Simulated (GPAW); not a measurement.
## BaTiO3: convergence and level of theory in optics

Aim: to see which settings the spectrum of BaTiO3 depends on, and what each costs.

Program: GPAW 26.7.0. Level of theory: DFT, PBE, plane-wave PAW (GPAW data sets), scalar-relativistic, RPA, optical limit. Results are calculated unless marked as measured.

## Step 1: Set-up

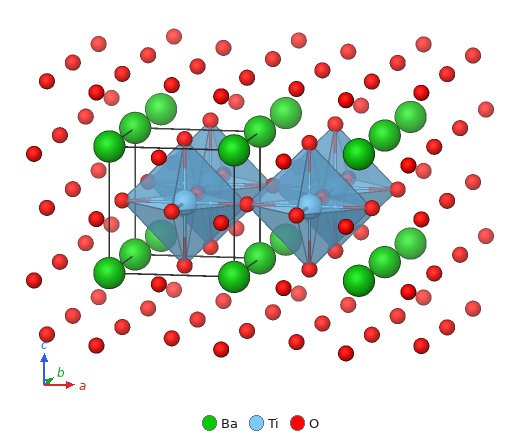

The cell as given, slightly off an axis (barium green, titanium blue, oxygen red). 2×2×1 cells are drawn. Some periodic images of atoms are drawn too.

Coordinates:

```
Ba Ti O
1.0
     3.99980    0.00000    0.00000
     0.00000    3.99980    0.00000
     0.00000    0.00000    4.01800
Ba Ti O
1 1 3
Direct
  0.00000 0.00000 0.00000
  0.50000 0.50000 0.50000
  0.00000 0.50000 0.50000
  0.50000 0.00000 0.50000
  0.50000 0.50000 0.00000
```

## Step 2: Ground state

The self-consistent density comes first; it also tells whether there is a gap, which decides the occupations and the need for a Drude term.

This step: DFT, PBE, plane-wave PAW (GPAW data sets), scalar-relativistic, ground state (GPAW 26.7.0).

Input file gs.py:

```python
from ase import Atoms
from ase.dft.bandgap import bandgap
from gpaw import GPAW, PW, FermiDirac

atoms = Atoms(['Ba', 'Ti', 'O', 'O', 'O'],
              cell=[[3.999800000000, 0.000000000000, 0.000000000000],
                    [0.000000000000, 3.999800000000, 0.000000000000],
                    [0.000000000000, 0.000000000000, 4.018000000000]],
              scaled_positions=[[0.000000000000, 0.000000000000, 0.000000000000],
                                [0.500000000000, 0.500000000000, 0.500000000000],
                                [0.000000000000, 0.500000000000, 0.500000000000],
                                [0.500000000000, 0.000000000000, 0.500000000000],
                                [0.500000000000, 0.500000000000, 0.000000000000]],
              pbc=[True, True, True])
atoms.calc = GPAW(mode=PW(500), xc='PBE', kpts={'size': (6, 6, 6), 'gamma': True},
                  occupations=FermiDirac(0.05), maxiter=150, txt='gs.txt')
print('energy (eV)', atoms.get_potential_energy())
print('Fermi level (eV)', atoms.calc.get_fermi_level())
print('valence electrons', atoms.calc.get_number_of_electrons())
print('gap (eV)', bandgap(atoms.calc, output=None)[0])
print('direct gap (eV)', bandgap(atoms.calc, direct=True, output=None)[0])
atoms.calc.write('gs.gpw')
```

Launch:

```bash
> OMP_NUM_THREADS=1 python gs.py
```

Numbers of over 12 decimals in the logs are rounded to 6 here.

What it wrote:

```text
__  _  _
 | _ |_)|_||  |
 |__||  | ||/\| - 26.7.0

Versions:
  Python: 3.12.14
  ASE:    3.29.0
  Numpy:  2.5.5
  Scipy:  1.18.1
  Libxc:  7.0.0

Input parameters:
  mode=PW(ecut=500.0),
  kpts=MonkhorstPack(size=(6, 6, 6), gamma=True),
  maxiter=150,
  occupations=Occupations(name='fermi-dirac', width=0.05, fixmagmom=False),
  xc=XC(name='PBE')

Diagonalizing LCAO Hamiltonian
Converting LCAO to pw mode
   .---------.
[...]
|         26 |        12.751 |     0.000 |
|         27 |        15.022 |     0.000 |

Gap: 1.771 eV
Transition (v -> c):
  (s=0, k=39, n=19, [0.50, 0.50, 0.50]) -> (s=0, k=0, n=20, [0.00, 0.00, 0.00])
Direct/indirect transitions are different
Direct gap: 1.912 eV
Transition at: (s=0, k=0, n=19, [0.00, 0.00, 0.00])

--- standard output ---
energy (eV) -38.183960
Fermi level (eV) 8.554805
valence electrons 40.0
gap (eV) 1.770847
direct gap (eV) 1.912032
[key lines of the parts left out:]
Converged in 11 steps
Free energy:     -38.183960
dipole moment: (-35.454957, -35.454957, -35.616695)  # |e|*Ang
```

It took 46 s on 1 thread of Arm Neoverse V1, shared host; peak memory 0.2 GiB.

Numbers from this step:

```
energy                 : -38.18 eV
Fermi energy           : 8.555 eV
gap on the k-mesh      : 1.771 eV
direct gap on the mesh : 1.912 eV
electrons              : 40
```

There is a gap, 1.77 eV on this mesh (points off the mesh can give less), so no carriers' term is needed.

## Step 3: Bands for the response

The response needs many more empty bands than the density does.

This step: DFT, PBE, plane-wave PAW (GPAW data sets), scalar-relativistic, bands at fixed density (GPAW 26.7.0).

Input file nscf.py:

```python
from ase.dft.bandgap import bandgap
from gpaw import GPAW, FermiDirac

calc = GPAW('gs.gpw').fixed_density(kpts={'size': (8, 8, 8), 'gamma': True}, nbands=49, convergence={'bands': 43},
                                    occupations=FermiDirac(0.001), txt='nscf.txt')
print('gap (eV)', bandgap(calc, output=None)[0])
print('direct gap (eV)', bandgap(calc, direct=True, output=None)[0])
print('top band over the Fermi level (eV)', min(calc.get_eigenvalues(kpt=k)[42] for k in range(len(calc.get_ibz_k_points()))) - calc.get_fermi_level())
calc.write('full.gpw', mode='all')
```

Launch:

```bash
> OMP_NUM_THREADS=1 python nscf.py
```

What it wrote:

```text
Diagonalizing LCAO Hamiltonian
Converting LCAO to pw mode
convergence criteria:
- Maximum integral of absolute [eigenst]ate change: 4e-08 eV^2 / valence electron
maximum number of iterations: 150

SCF iterations
|iter     |      energy | eigst |  dens |
|iter:   1||             | +3.02 |       |
|iter:   2||             | +1.84 |       |
|iter:   3||             | +0.84 |       |
[...]
|iter:   9||             | -6.26 |       |
|iter:  10||             | -7.29 |       |
|iter:  11||             | -7.91c|       |
SCF steps: 11
  __  _  _
 | _ |_)|_||  |
 |__||  | ||/\| - 26.7.0

Versions:
  Python: 3.12.14
  ASE:    3.29.0
  Numpy:  2.5.5
  Scipy:  1.18.1
  Libxc:  7.0.0

Input parameters:
  mode=PW(ecut=500.0),
  convergence={'bands': 43},
  gpts=array([21, 21, 21]),
  kpts=MonkhorstPack(size=(8, 8, 8), gamma=True),
  maxiter=150,
  nbands=49,
  occupations=Occupations(name='fermi-dirac', width=0.001, fixmagmom=False),
  parallel={},
  xc=XC(name='PBE')

--- standard output ---
gap (eV) 1.770847
direct gap (eV) 1.912032
top band over the Fermi level (eV) 20.061620
```

The job ended after 2.1 min (1 thread; peak memory 0.25 GiB).

## Step 4: Dielectric function, RPA

Transitions between filled and empty bands, summed over the zone, give the optical response, so mesh, band count and broadening shape it.

The induced potential is part of this response.

This step: DFT, PBE, plane-wave PAW (GPAW data sets), scalar-relativistic, RPA, optical limit (GPAW 26.7.0).

Input file df.py:

```python
from gpaw.response.df import DielectricFunction

df = DielectricFunction('full.gpw', frequencies={'type': 'nonlinear', 'domega0': 0.03, 'omega2': 8},
                        ecut=60,
                        eta=0.2,
                        nbands=43,
                        txt='df.txt')
for direction in ['x', 'z']:
    df.get_dielectric_function(xc='RPA', direction=direction, filename=f'df_{direction}.csv')
```

Launch:

```bash
> OMP_NUM_THREADS=1 python df.py
```

What it wrote:

```text
Using integrator: PointIntegrator
NonLinearFrequencyDescriptor(from 0.000 to 80.325 eV, 520 points)
Nonperiodic BCs:  [False False False]
Using integrator: PointIntegrator
NonLinearFrequencyDescriptor(from 0.000 to 80.325 eV, 520 points)
Nonperiodic BCs:  [False False False]

Calculating chi0 body with:
    Ground state adapter containing:
    Number of spins: 1
    Number of kpoints: 512
    Number of irreducible kpoints: 75
    Number of completely occupied states: 20
    Number of partially occupied states: 20

    Linear response parametrization:
    q_c: [0.0, 0.0, 0.0]
[...]
Calculating chi0 optical extensions with:
    Ground state adapter containing:
    Number of spins: 1
    Number of kpoints: 512
    Number of irreducible kpoints: 75
    Number of completely occupied states: 20
    Number of partially occupied states: 20

    Linear response parametrization:
    Number of frequency points: 520
    Planewave cutoff: 60.0
    Number of bands: 43
    Number of planewaves: 81
    Broadening (eta): 0.2
Integrating chi0 head and wings.

Symmetries of q_c:
    Direct symmetries (Uq -> q): 16
    Indirect symmetries (TUq -> q): 0
In total 16 allowed symmetries.

75 groups of equivalent kpoints. 85.3515625% reduction.

Integral kind: spectral function wings
```

Run time: 28 s. Hardware: 1 thread; peak memory 0.46 GiB.

Numbers from this step:

| Item | Value |
| --- | --- |
| electronic dielectric constant ε∞, mean over x, y and z (by symmetry where fewer were run) | 6.037 |
| main peak of Im epsilon, first axis | 4.047 eV |
| centre of weight of the strongest loss peak in the window | 13.08 eV |

The Im ε has structure finer than the step of the table below, so its rows give means over 1 eV, whole bins alone (the curve runs from 0 to 20.1 eV). Peaks (eV: height): E ∥ x 4.1: 6.83, 7.2: 4.42, 9.0: 4.42; E ∥ z 4.1: 6.71, 7.2: 4.44, 9.0: 4.41.

Values under the direct gap are tails of Lorentzian lines. The Im ε by photon energy; means over each step:

| photon energy (eV) | E ∥ x | E ∥ z |
| --- | --- | --- |
| 1 | 0.126 | 0.126 |
| 2 | 0.845 | 0.847 |
| 3 | 3.41 | 3.41 |
| 4 | 6.02 | 5.94 |
| 5 | 3.79 | 3.80 |
| 6 | 2.99 | 3.00 |
| 7 | 4.08 | 4.09 |
| 8 | 3.88 | 3.80 |
| 9 | 4.22 | 4.19 |
| 10 | 3.67 | 3.65 |
| 11 | 2.75 | 2.75 |
| 12 | 1.84 | 1.86 |
| 13 | 0.987 | 1.00 |
| 14 | 0.842 | 0.856 |
| 15 | 1.10 | 1.09 |
| 16 | 1.20 | 1.19 |
| 17 | 1.44 | 1.42 |
| 18 | 1.59 | 1.59 |
| 19 | 1.52 | 1.52 |

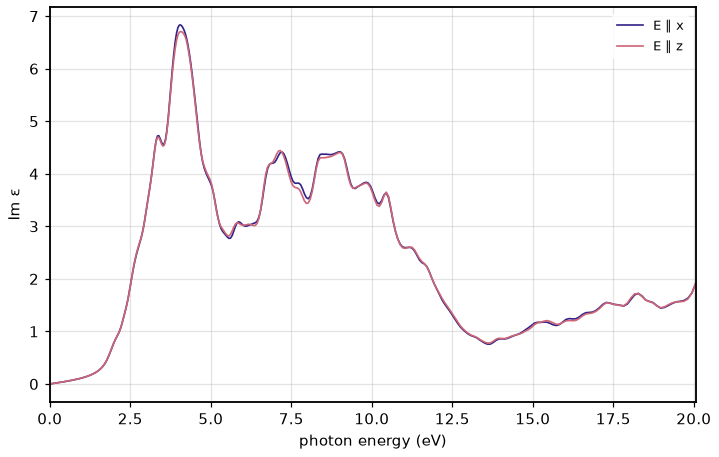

Im ε against photon energy.

## Step 5: ALDA kernel

The adiabatic LDA kernel adds short-range exchange and correlation to the response; in crystals it binds no excitons.

This step: DFT, PBE, plane-wave PAW (GPAW data sets), scalar-relativistic, linear-response TDDFT with the ALDA kernel, optical limit (GPAW 26.7.0).

df.py, as its differences from that of step 4:

```diff
@@ -8,2 +8,2 @@
 for direction in ['x', 'z']:
-    df.get_dielectric_function(xc='RPA', direction=direction, filename=f'df_{direction}.csv')
+    df.get_dielectric_function(xc='ALDA', direction=direction, filename=f'df_{direction}.csv')
```

Launch:

```bash
> OMP_NUM_THREADS=1 python df.py
```

What it wrote:

```text
Using integrator: PointIntegrator
NonLinearFrequencyDescriptor(from 0.000 to 80.325 eV, 520 points)
Nonperiodic BCs:  [False False False]
Using integrator: PointIntegrator
NonLinearFrequencyDescriptor(from 0.000 to 80.325 eV, 520 points)
Nonperiodic BCs:  [False False False]

Calculating chi0 body with:
    Ground state adapter containing:
    Number of spins: 1
    Number of kpoints: 512
    Number of irreducible kpoints: 75
    Number of completely occupied states: 20
    Number of partially occupied states: 20

    Linear response parametrization:
    q_c: [0.0, 0.0, 0.0]
[...]
Calculating chi0 optical extensions with:
    Ground state adapter containing:
    Number of spins: 1
    Number of kpoints: 512
    Number of irreducible kpoints: 75
    Number of completely occupied states: 20
    Number of partially occupied states: 20

    Linear response parametrization:
    Number of frequency points: 520
    Planewave cutoff: 60.0
    Number of bands: 43
    Number of planewaves: 81
    Broadening (eta): 0.2
Integrating chi0 head and wings.

Symmetries of q_c:
    Direct symmetries (Uq -> q): 16
    Indirect symmetries (TUq -> q): 0
In total 16 allowed symmetries.

75 groups of equivalent kpoints. 85.3515625% reduction.

Integral kind: spectral function wings
```

Run time: 34 s. Hardware: 1 thread; peak memory 0.98 GiB.

This step gave:

```
electronic dielectric constant ε∞, mean over x, y and z (by symmetry where fewer were run) : 6.131
main peak of Im epsilon, first axis                                                        : 4.039 eV
centre of weight of the strongest loss peak in the window                                  : 12.95 eV
```

The Im ε, E ∥ x has structure finer than the step of the table below, so its rows give means over 2 eV, whole bins alone (the curve runs from 0 to 20.1 eV). Peaks (eV: height): base run 4.1: 6.83, 7.2: 4.42, 9.0: 4.42; ALDA kernel 4.0: 7.01, 7.2: 4.49, 8.4: 4.51.

The runs together, line E ∥ x. Im ε, E ∥ x against photon energy; means over each step:

| photon energy (eV) | base run | ALDA kernel |
| --- | --- | --- |
| 2 | 1.11 | 1.14 |
| 4 | 5.17 | 5.27 |
| 6 | 3.27 | 3.30 |
| 8 | 4.10 | 4.20 |
| 10 | 3.59 | 3.60 |
| 12 | 1.83 | 1.78 |
| 14 | 0.895 | 0.921 |
| 16 | 1.23 | 1.37 |
| 18 | 1.55 | 1.72 |

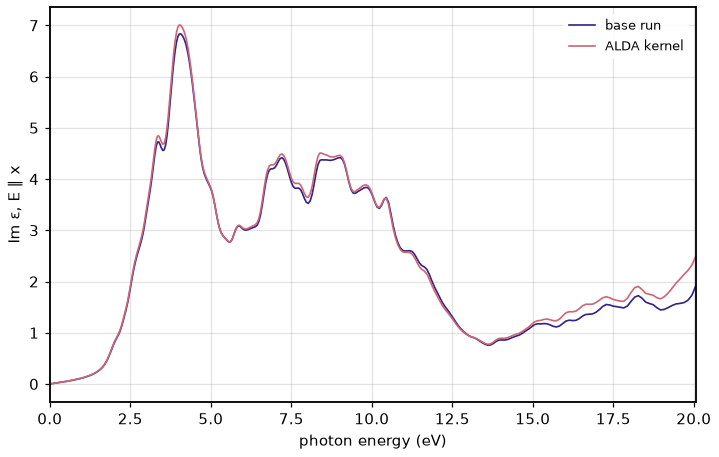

Im ε, E ∥ x against photon energy.

ε∞ goes from 6.04 to 6.13, the main peak goes from 4.05 to 4.04 eV and the centre of weight of the strongest loss peak goes from 13.1 to 13.0 eV, at about the same cost with the bands' step included (this step alone took 34 s, against 28 s).

## Step 6: Results

```json
{
  "electronic dielectric constant ε∞, mean over x, y and z (by symmetry where fewer were run) (RPA)": "6.04",
  "main peak of Im epsilon, first axis": "4.05 eV",
  "centre of weight of the strongest loss peak in the window, first axis": "13.1 eV"
}
```

ε∞ moves in “ALDA kernel” (+2 %). On the mesh the gap is 1.77 eV and the least direct gap 1.91 eV, so on this mesh the band edges lie at different points. In the base spectrum excitons and phonon-assisted transitions are missing; PBE gaps are as a rule too small, which pulls the onset down and ε∞ up. Spin-orbit coupling is left out although heavy atoms are present. The sum runs over mesh points, so small or evenly spaced maxima can still be ripples of the mesh. The curves end at 20 eV, about where the summed bands run out. In this version of GPAW the matrix elements of the optical limit are incomplete, which can lower ε − 1 by up to a tenth where first-row anions or d states rule, and shift it by more in d metals.

[Machine, clock and banner lines and Python warnings are left out of the logs.]

[Logs are printed without paths, hosts, clocks, repeated set-up lines and the standing remarks that a program may print on its own settings, such as how far it seeks lower states.]

[Hosts, paths, dates, database ids (printed as entryN), source tags and the programs' standing remarks are cut or masked in the printed files.]
